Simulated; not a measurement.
# V_Li in LiF (Fm-3m), charge +1, part 2 of 2

One charge state (+1) of a vacancy in LiF (Fm-3m), run in a cell of 96 host atoms with 1 Li taken out.

Plane-wave PAW DFT, PBEsol; relaxation and single points of a defect supercell at fixed charge in a uniform background.

So far: The structure; Relaxing the atoms, PBEsol.

### Step 3. Single point on the relaxed structure

Level of this step: plane-wave PAW DFT, PBEsol; single point of a charged defect supercell on the structure relaxed with PBEsol; PAW set soft_1.

Defect states can disperse in a cell of this size, so the energy is taken again at a 2×2×2 shifted mesh, on the relaxed structure. This run also reports how far each state near the gap is spread.

The sampling is now a 2×2×2 shifted mesh.

qp1.point/input.yaml

```yaml
crystal:
  checkpoint: "../qp1.relax_smeared.run"
  host: checkpoint
total_charge: 1
basis:
  ecutwfc: 420
  xc_grid: 2
hamiltonian:
  xc: pbesol
  pseudopotentials: { kind: paw, paw: { folder: soft_1 }, xc_functional: pbe }
kpoints:
  mp_grid: { grid: [2, 2, 2], shift: [0.5, 0.5, 0.5] }
scf:
  occupations: { method: fermi_dirac, width: 0.01 }
  max_iter: 100
output:
  forces: true
  eigenvalues: true
  charged_corrections:
    epsilon: 2.09
    static_epsilon: 9.46
    defect_position: [0.666667, 0.5, 0.5]
  eigenstates: { localisation: true }
  populations: true
  band_densities: [{ bands: [v1, v1] }, { bands: [c1, c1] }]
  write_density: true
  write_potential: true
  volumetric_format: npy
checkpoint:
  read: "../qp1.relax_smeared.run"
  write: "../qp1.point.run"
  compress: false
  write_wavefunctions: false
  write_every: 100000
```

The run is started by

```bash
$ dft run input.yaml --threads 4 --pin off --max-ram 7536MiB --backend cpu --events-out ev --progress --plain --runs-dir out
```

Numbers of over 12 decimals in the logs are rounded to 6 here.

Output:

```text
[...]
crystal.checkpoint: the structure is that of <dir>, a `relax` run, at its step 4: its result, under pbesol at a charge of 1 e; 95 atoms read, 0 with a starting moment; crystal.structure_sha256 for this input is
[...]
Crystal: 95 atoms, lattice volume = 771.801 Å³
Basis set: ecut = 420 eV, 15053 PW (Γ), exchange–correlation on 120×160×160 points (8 copies of the dense FFT grid, shifted against one another)
Bands: 333, of which v1, the nominal top of the filled ones, is band 238 counted from 1 (237 counted from 0)
Symmetry: 1 space group operations
[...]
k-points: 4 of 8 (time reversal used)
[...]
Stability of the state it starts from, as read at its close in the unpolarized treatment: not read negative (Ritz values of 1 − χ₀K, real part plus size of imaginary part, from 1.1 to 1.2, by its mixing steps under no symmetry)
[...]
iter 1 solved again at ethr=1.22e-5 eV; its pass at ethr=3.10e-3 eV (dr2=5.82e-2 eV) is discarded
[...]
SCF iter  10: F=-48105.981300 eV  HF=-48105.981300 eV  |F-HF|=5.05e-8  |Δ(HF+E_count)|=   2.36e-8  Δρ=2.29e-6  dr2=6.29e-8  ethr=2.10e-11  ⟨swp⟩=24.8  Hψ=10061  notcnv=0
SCF 1 converged in 10 iterations: F = -48105.981300 eV  dr2 = 6.29e-8
[...]
SCF converged after 10 iterations
Free energy (F): -48105.981300 eV
[...]
Internal energy: -48105.956779 eV  (E = F + TS)
E sigma→0 (E₀):  -48105.969040 eV
Entropy (-TS):   -0.024521 eV (-0.258 meV/atom)
Fermi energy:    0.808489 eV
[...]
--- Forces (eV/Å), atoms counted from 1 ---
  atom   1  Li    -0.00702339    -0.00626942    -0.00804757
  atom   2  F     -0.00148027    -0.00397807    -0.00354485
  [... 16 atoms left out ...]
  atom  19  Li    -0.00069945     0.00277960     0.00177713
  [... 26 atoms left out ...]
  atom  46  F     -0.00170754    -0.01039182    -0.00032923
  [... 5 atoms left out ...]
  atom  52  F      0.00017378    -0.00201330    -0.00669522
  [... 1 atom left out ...]
  atom  54  F     -0.01872734    -0.00172273    -0.00103521
  [... 6 atoms left out ...]
  atom  61  Li    -0.00126195    -0.00057828    -0.00419102
  [... 14 atoms left out ...]
  atom  76  F      0.01592005     0.00195538     0.00376353
  [... 1 atom left out ...]
  atom  78  F      0.00259577    -0.00254705     0.01193804
  atom  79  Li    -0.00148581     0.00825014    -0.00791225
  [... 4 atoms left out ...]
  atom  84  F      0.00041660     0.01068490    -0.00198237
  [... 5 atoms left out ...]
  atom  90  Li    -0.00004572    -0.00985585     0.00736247
  [... 5 atoms left out ...]
  max |Σ_I F_I| component: 3.74e-5 eV/Å
--- Charged-cell corrections in eV (Makov–Payne, q = +1.000 e, ε = 2.090 of the electrons, 9.460 with the ions) ---
[...]
E_corr1          = +1.069962  (monopole, q²α_M/2εL)
  F Makov-Payne    = n/a  (the rows are of the electrons' constant alone; dft place-levels tells what screens the charge)
[...]
--- Band table (eV) ---
[...]
[... further k-points left out ...]
--- Löwdin populations: 95 sites ---
  site symbol       q [e]
     0     Li      2.2191
     1      F      7.7027
  [... 16 atoms left out ...]
    18     Li      2.2160
  [... 26 atoms left out ...]
    45      F      7.6516
  [... 5 atoms left out ...]
    51      F      7.6523
  [... 1 atom left out ...]
    53      F      7.6557
  [... 6 atoms left out ...]
    60     Li      2.2160
  [... 14 atoms left out ...]
    75      F      7.6557
  [... 1 atom left out ...]
    77      F      7.6518
    78     Li      2.2160
  [... 4 atoms left out ...]
    83      F      7.6528
  [... 5 atoms left out ...]
    89     Li      2.2160
  [... 5 atoms left out ...]
  spilling = 0.005623 (of n_electrons = 476.000000)
--- Band densities, each state counted as filled ---
  window                                       electrons  max residual (eV)  cut levels
  bands: [v1, v1]                               2.000000             1.7e-9           0
  bands: [c1, c1]                               2.000000             8.8e-9           0
```

It took 1.7 min on 4 threads of Arm Neoverse V2, shared host; peak memory 4.6 GiB.

Under PBEsol at a 2×2×2 shifted mesh the largest force component on this structure is 0.02 eV/Å.

States next to the filling edge at the first k-point, on the run's own zero (eigenstates.tsv). The participation number counts the atoms that a state is spread over, of 95; bands count from 0.

```
spin  band  energy (eV)  occupation  participation  largest share on  share
both   233        0.718        2.00           37.9               F54   0.06
both   234        0.742        2.00           40.5               F26   0.04
both   235        0.769        1.96           27.5               F54   0.10
both   236        0.799        1.43           29.5               F84   0.07
both   237        0.804        1.23           37.1               F76   0.07
both   238        0.825        0.33           42.0               F46   0.05
both   239       10.139        0.00           94.8               Li1   0.01
both   240       11.083        0.00           94.6              Li43   0.01
both   241       11.318        0.00           81.2               F54   0.02
both   242       11.327        0.00           78.9              Li17   0.02
both   243       11.466        0.00           81.0               F95   0.02
```

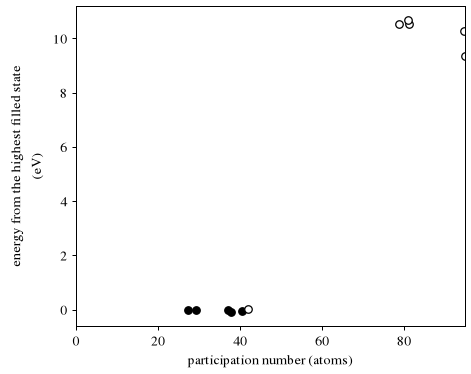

States next to the filling edge at the first k-point: energy against spread. Filled marks are occupied, open marks empty.

Valence electrons by atom (Löwdin), nearest atoms first, with the excess over far atoms of the same element, which can also hold differences between inequivalent host sites (the log counts sites from 0):

```
atom  distance from the centre (Å)  electrons  excess
 F52                          2.10      7.652  -0.046
 F46                          2.11      7.652  -0.047
 F84                          2.11      7.653  -0.045
 F78                          2.11      7.652  -0.046
 F76                          2.12      7.656  -0.043
 F54                          2.12      7.656  -0.043
Li90                          2.75      2.216  -0.003
Li79                          2.76      2.216  -0.003
```

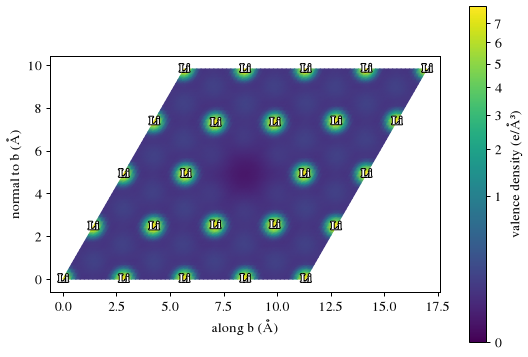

Valence density in the bc plane at fractional x = 0.667, through the centre, with atoms of Li within 0.45 Å of it. It is the smooth field of the valence electrons, not physical close to the nuclei. The colour scale is stretched toward low values.

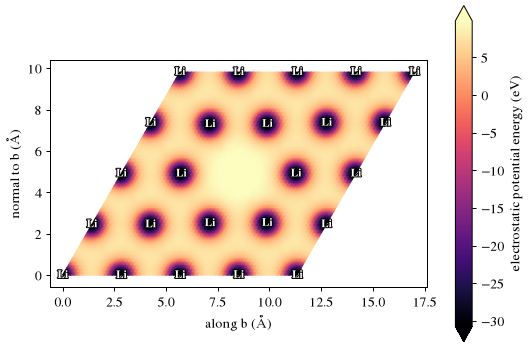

Electrostatic potential energy in the bc plane at fractional x = 0.667, through the centre, with atoms of Li within 0.45 Å of it. With pseudopotentials it is smooth inside the atoms' cores, unlike the true potential.

From the caveats of place-levels on the PBEsol run of this state at a 2×2×2 shifted mesh, each cut to its opening words:

- charge +1: it parts from the run at its places by a charge that spreads by about 3.1 Å along one vector (1.2 Å or more is wide), by its potential at epsilon 2.09, taken [...]

### Step 4. What came out

```
charge                                                                 : +1
total moment                                                           : none, the run has no spin polarisation
energy over the lowest state of this charge, uncorrected               : 0.03 eV
energy gained in the first finished relaxation of this state as set up : 0.73 eV, from the randomly displaced start
largest displacement from the ideal sites                              : 0.11 Å
atoms nearest to the centre                                            : F 2.10, F 2.11, F 2.11, F 2.11, F 2.12, F 2.12 Å
states at the filling edge                                             : filled in part
```

What this shows: At charge +1 the cell relaxes by 0.73 eV from its start (a figure that depends in part on that start) in its first finished relaxation; after the last one (PBEsol) atoms stand up to 0.11 Å from the ideal sites. place-levels (PBEsol) holds charge +1 at 2 μB (lowest) and 0 μB (0.02 eV over the lowest), and puts (+1/0) at 0.00 eV (with band filling) above the valence top, with a gap of 9.06 eV. Another run of this charge, with another spin or start, lies 0.03 eV lower under PBEsol at a 2×2×2 shifted mesh, a margin that sampling or further relaxation can turn. The energy fell by 0.733 eV from the randomly displaced start; against the sites as typed, F54 ends farthest off, by 0.11 Å, once the mean shift is taken out. Under PBEsol at a 2×2×2 shifted mesh, some levels at the filling edge are filled in part, under a smearing of 0.01 eV. Fixed occupations did not converge here, and a width of 0.01 eV did. What this leaves open: the images are only 8.5 Å apart; PBEsol makes the gap too small and tends to spread out bound carriers.

[Logs are printed without paths, hosts, clocks, repeated set-up lines and the standing remarks that a program may print on its own settings, such as how far it seeks lower states.]

[Hosts, paths, dates, database ids (printed as entryN), source tags and the programs' standing remarks are cut or masked in the printed files.]

[A defect's name tells the site on which it was built; relaxed atoms can leave that site.]

[For some hosts the program warned that the k-mesh of the response run may be too coarse for force constants and the static dielectric constant; such warnings are not shown here.]
